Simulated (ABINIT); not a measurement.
# Li₂HfN₂: electron bands

Li₂HfN₂ (space group P3̄m1, No. 164); a = 3.237 Å and c = 5.424 Å. The bands below were calculated in ABINIT with the PBEsol functional (a plane-wave cutoff of 980 eV). Dots are the computed points. Zero is the top of the valence band.

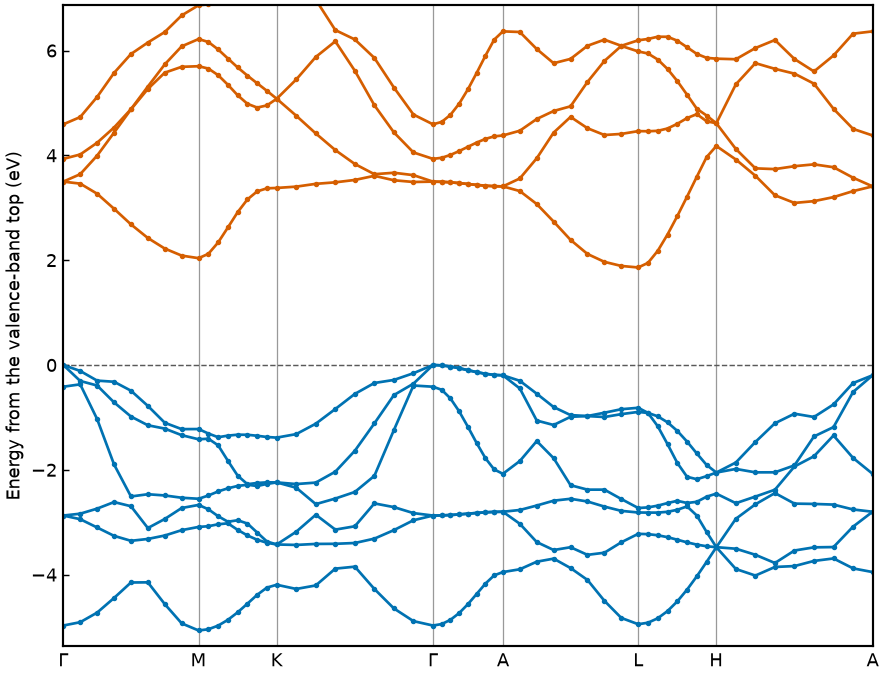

On the lines shown, the highest filled state is at Γ, the lowest empty one at L. That makes an indirect gap of 1.86 eV. Vertical transitions start at 2.68 eV, at L. The uppermost set of filled bands, six in number, spans 5.1 eV on these lines. Gaps from PBEsol tend to fall short of measured ones, often by a third or more. No spin–orbit coupling is included, which for Hf changes the bands noticeably. The structure is taken as given: this run doesn't tell whether it is the form that the compound takes at room conditions.

Measured cost of this study's runs, whether or not they are used above (ABINIT, PBEsol, Li2HfN2, 5 atoms, cutoff 36 Ha), all on 8 MPI ranks of Arm Neoverse V1, shared host:

| run | k-mesh | wall time |
| --- | --- | --- |
| SCF | 6×6×4 | 13 s |
| bands | – | 17 s |

Each time is that of one step. Some steps read the files of earlier runs, which need not all be listed here.
